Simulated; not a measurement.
# Single-point calculation of ZrS

The run: single-point calculation of ZrS (Fm-3m, 2 atoms in the cell). Method and program: DFT PBE, scalar-relativistic, plane waves, PAW, no spin polarisation.

The structure derives from an entry of the Crystallography Open Database. It belongs to a series of runs on one base structure; here: bulk in the cell of the (1 1 1) plane.

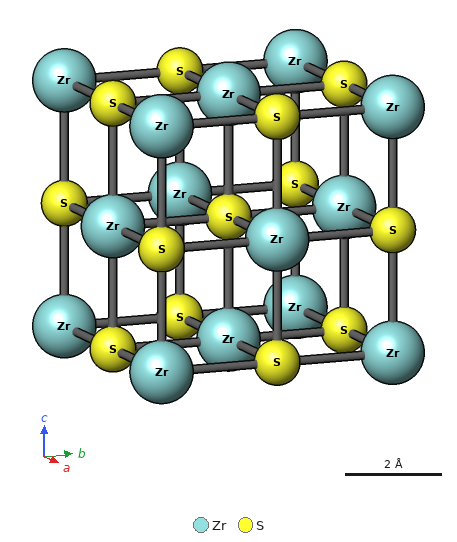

Figure 1. The input geometry (ball-and-stick view of the cell 4 times as large as that of the calculation, set on its symmetry axes, seen slightly off an axis). An atom can appear more than once, as a periodic image. Near neighbours in the periodic cell (some may lie outside the picture): Zr has 6 S at 2.61 Å; S has 6 Zr at 2.61 Å.

### Input file
```yaml
crystal:
  lattice:
    - [3.6971220901, 0.0, 0.0]
    - [-1.8485610451, 3.2018016509, 0.0]
    - [1.8485610451, 1.067267217, 3.0186875459]
  atoms:
    - { symbol: Zr, position: [0.0, 0.0, 0.0] }
    - { symbol: S, position: [0.0, 0.5, 0.5] }
basis:
  ecutwfc: 420
kpoints:
  mp_grid: { grid: [12, 12, 11] }
hamiltonian:
  xc: pbe
scf:
  occupations: { method: gaussian, width: 0.1 }
output:
  forces: true
  stress: true
  eigenvalues: true
```

Launched with:
```bash
dft run input.yaml --threads 1 --pin off --max-ram 2560MiB --backend cpu --events-out ev --progress --plain --runs-dir out
```

### What the program printed
```
Warning: crystal.symmetry: narrowed to the stabiliser of the k-point mesh — unitary ops 48 → 4; excluded 44 operations that carry a point of the 12×12×11 mesh (shift [0, 0, 0]) off the mesh (the run samples exactly the mesh kpoints.mp_grid names, as under crystal.symmetry.detect: false, and its converged state has the mesh's symmetry, not the crystal's; ε∞, the Born charges and the force constants of a linear response (`dielectric:` by the response, `phonons.method: dfpt`) are averaged over those of the crystal's operations that the state keeps within a tolerance, where `mesh_tensors`, `unaveraged_element` or `gamma_mean_max_change_ev_ang2` stands beside them; a row that `dielectric.field_direction` solves alone is averaged likewise, with nothing beside; a Γ-centred mesh of equal divisions is mapped onto itself by every operation and keeps the whole group, as does a half-shifted one under kpoints.further_shifts: images)
Engine: dft, x86_64-unknown-linux-gnu
Pseudopotentials: kind: paw
Pseudopotential: Zr, paw, valence charge 12, recommended cutoff 420 eV (normal), Zr.paw
Pseudopotential: S, paw, valence charge 6, recommended cutoff 420 eV (normal), S.paw
Functional definition: PBE
  parameter kappa = 0.804
  parameter beta = 0.06672455060314922
  exchange = pbe_x(kappa = kappa, mu = beta*pi^2/3)
  correlation = pbe_c(beta = beta)
Crystal: 2 atoms, lattice volume = 35.734 Å³
Basis set: ecut = 420 eV, 725 PW (Γ), exchange–correlation on 50×50×50 points (8 copies of the dense FFT grid, shifted against one another)
Bands: 13, of which v1, the nominal top of the filled ones, is band 9 counted from 1 (8 counted from 0)
Symmetry: 4 space group operations
k-points: 433 of 1584
Non-local potential: Zr, projectors of the file, l = 0: 3, l = 1: 2, l = 2: 2, l = 3: 2
Non-local potential: S, projectors of the file, l = 0: 2, l = 1: 2, l = 2: 2
PAW form: soft (Blöchl's): semilocal exchange-correlation on the pseudo side does not see the compensation charge
PAW one-centre angular grid: Zr, 590 points (default); XC on 64 Gauss nodes
PAW one-centre angular grid: S, 110 points (default); XC on 64 Gauss nodes
Initial density: superposition of atomic densities (neutral atoms: chi_scale 0, normalization atom), corrected by the library's trained network
Initial wavefunctions: pseudopotential atomic-orbital guess
Functional: x = pbe(κ = 0.804, μ = 0.2195149727645171), c = pbe(β = 0.06672455060314922)
SCF iter   1: F=—  HF=-5088.686439 eV  |F-HF|=—  |Δ(HF+E_count)|=         —  Δρ=1.64e-3  dr2=5.93e-4  ethr=1.77e-3  ⟨swp⟩=5.5  Hψ=71335  notcnv=0
automatic band count: the SCF goes on with 17 bands, as 13 were too few: the levels above may hold too much charge
preconditioner: auto → Kerker (q_TF=auto, 2.434 Å⁻¹)  [metal: Δε(μ)=0.005 eV  Ē_g=11.530 eV  σ=0.100 eV  W_gap=0.03  n_scr=14 (ndim 8)  ℏωp=19.6 eV  f_vac=0.000  D(μ)=1.56/eV (n_scr^D=14)]
SCF iter   2: F=—  HF=-5088.684453 eV  |F-HF|=—  |Δ(HF+E_count)|=   1.99e-3  Δρ=1.05e-3  dr2=3.55e-4  ethr=3.29e-6  ⟨swp⟩=2.1  Hψ=13529  notcnv=0
SCF iter   3: F=—  HF=-5088.684509 eV  |F-HF|=—  |Δ(HF+E_count)|=   5.56e-5  Δρ=3.79e-4  dr2=4.69e-5  ethr=1.97e-6  ⟨swp⟩=2.8  Hψ=9769  notcnv=0
SCF iter   4: F=—  HF=-5088.684551 eV  |F-HF|=—  |Δ(HF+E_count)|=   4.20e-5  Δρ=1.03e-4  dr2=4.66e-6  ethr=2.61e-7  ⟨swp⟩=2.1  Hψ=7381  notcnv=0
SCF iter   5: F=—  HF=-5088.684550 eV  |F-HF|=—  |Δ(HF+E_count)|=   3.73e-7  Δρ=2.09e-5  dr2=2.13e-7  ethr=2.59e-8  ⟨swp⟩=2.8  Hψ=9439  notcnv=0
SCF iter   6: F=-5088.684550 eV  HF=-5088.684550 eV  |F-HF|=5.07e-9  |Δ(HF+E_count)|=   1.09e-8  Δρ=5.60e-6  dr2=1.26e-8  ethr=5.56e-10  ⟨swp⟩=7.0  Hψ=31097  notcnv=0
SCF 1 converged in 6 iterations: F = -5088.684550 eV  dr2 = 1.26e-8
  greatest PAW one-centre occupation: 0.996 electrons in one spin orbital (limit 2), on the Zr atom at site 0 (counted from 0), in its partial waves of l = 0
SCF converged after 6 iterations
Free energy (F): -5088.684550 eV
Harris-Foulkes:  -5088.684550 eV  (|F-HF|=5.07e-9)
Internal energy: -5088.676792 eV  (E = F + TS)
E sigma→0 (E₀):  -5088.680671 eV
Entropy (-TS):   -0.007759 eV (-3.879 meV/atom)
Fermi energy:    14.796681 eV
--- Per-component energies (eV) ---
  E_band       = -69.070067
  E_kinetic    = 445.034515
  E_local      = -691.911652  (includes V_loc(G=0)·N_el)
  E_nonlocal   = 107.736488
  E_hartree    = 218.529790
  E_xc         = -261.130764
  E_vxc        = -281.708843  (∫ρ·V_xc dr)
  E_paw        = -3554.422070  (= ΣΔE_a)
  E_vpaw       = -85.282785  (= ΣTr[D̂ρ^β])
  E_aug_tail   = 0.000027  (compensation charges beyond the density's cutoff)
  E_ewald      = -1352.513125
  E_smearing   = -0.007759  (= −TS)
  E_closure    = -0.000000  (closes the sum)
  Σ components = -5088.684550   (vs F -5088.684550, Δ=0.00e0)
--- Forces (eV/Å), atoms counted from 1 ---
  atom   1  Zr     0.00000000     0.00000000    -0.00000000
  atom   2  S      0.00000000     0.00000000    -0.00000000
  max |Σ_I F_I| component: 1.18e-30 eV/Å
--- Stress (GPa, compression-positive) ---
        0.121822       0.022312      -0.136719
        0.022312       0.096058      -0.078935
       -0.136719      -0.078935      -0.354430
  P = ⅓ Tr σ = -0.0455 GPa (-0.455 kbar)
--- Band table (eV; the first three rows and the last of 433) ---
  k-point 0: bands = ["-35.1640", "-13.1351", "-13.1318", "-13.1297", "-1.1082", "11.2557", "11.2576", "11.2589", "13.4390", "13.4407", "13.4420", "14.1214", "14.1239", "16.7724", "22.0148", "27.0027", "27.0047"]
  k-point 1: bands = ["-35.1618", "-13.1644", "-13.1343", "-13.1328", "-1.0017", "10.6477", "10.8547", "10.8568", "13.6241", "13.6260", "13.6687", "14.6655", "14.6681", "17.2466", "22.3604", "26.3562", "26.6065"]
  k-point 2: bands = ["-35.1560", "-13.2436", "-13.1410", "-13.1396", "-0.7048", "9.4738", "10.1396", "10.1418", "14.0167", "14.0710", "14.0729", "15.8915", "15.8939", "18.3295", "22.9650", "25.4422", "25.4437"]
  k-point 432: bands = ["-35.1363", "-13.4890", "-13.1683", "-13.1649", "0.4574", "6.7784", "8.7903", "8.8115", "15.9880", "16.3154", "16.5704", "17.0583", "19.9980", "20.3273", "20.8387", "21.0641", "24.5721"]
```

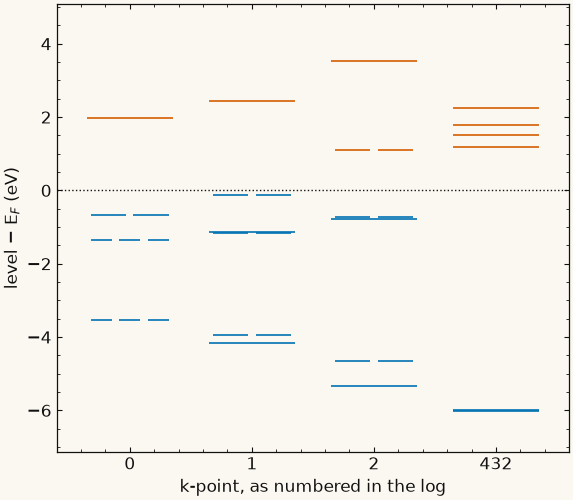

Figure 2. Kohn–Sham levels near the Fermi level (dotted) at the few k-points that the log prints; levels within 0.02 eV of each other stand side by side. The system is metallic on the full mesh.

### Key numbers

| quantity | value |
| --- | --- |
| outcome | converged |
| space group (tolerance 0.01 Å) | Fm-3m (225) |
| electrons treated | 18 |
| free energy | −5088.6846 eV |
| Fermi energy | 14.797 eV |
| gap on the k-point mesh | none (metallic) |
| pressure | −0.05 GPa |
| largest force (length of the vector) | under 0.001 eV/Å |
| hardware | 1 thread of Intel Xeon @ 2.50GHz (Skylake/Cascade Lake), 32 GiB of memory available, shared host |
| wall time | 14 s |
| peak memory | 0.56 GiB |

### Remarks

The program warns: the k-point mesh lowers the symmetry that the run can use.
